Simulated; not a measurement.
# Direct or indirect: PbI2 sheet (P-3m1)

```
CELL_PARAMETERS angstrom
4.66777 0.00000 0.00000
-2.33388 4.04240 0.00000
0.00000 0.00000 18.73000
ATOMIC_POSITIONS crystal
Pb 0.33333 0.66667 0.50000
I 0.00000 0.00000 0.59954
I 0.66667 0.33333 0.40046
```

Method: PBE, independent particles, without spin-orbit coupling, line width 0.1 eV (Gaussian). The band structure gives a fundamental gap of 2.52 eV. The spectrum of vertical transitions near the edge:

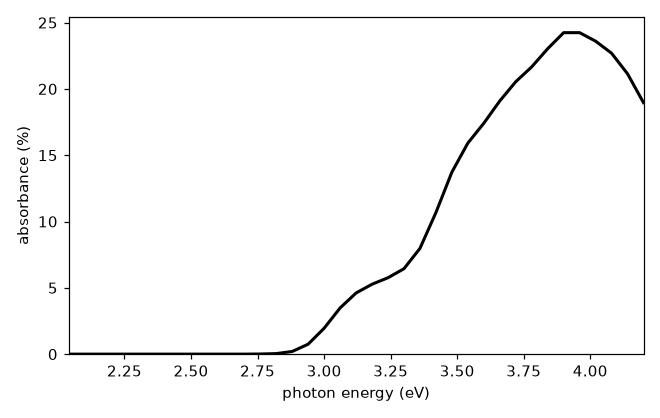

Problem. Is the gap direct or indirect, and about where do vertical transitions set in?

Solution. Indirect, by the band path, whose least direct gap is 2.86 eV. The curves fit this: they stay near zero above 2.52 eV and rise only from about 2.9 eV, though a forbidden direct transition would look alike. Lines are broadened by 0.1 eV, which spreads the edge, and phonons, which would give weak absorption from the fundamental gap up, are left out.

Note: cells built here by substitution need not match a known phase.

Run times and hardware (PBE, PbI2, 3 atoms, k-mesh 7×7×1, cutoff 420 eV), all on 4 threads of Intel Xeon Platinum 8488C (Sapphire Rapids), shared host:

| run | dense mesh | wall time |
| --- | --- | --- |
| cell relaxation | – | 11 s |
| SCF and bands | – | 4 s |
| SCF and optical response | 12×12×1 | 32 s |

[Logs are printed without paths, hosts, clocks, repeated set-up lines and the standing remarks that a program may print on its own settings, such as how far it seeks lower states.]
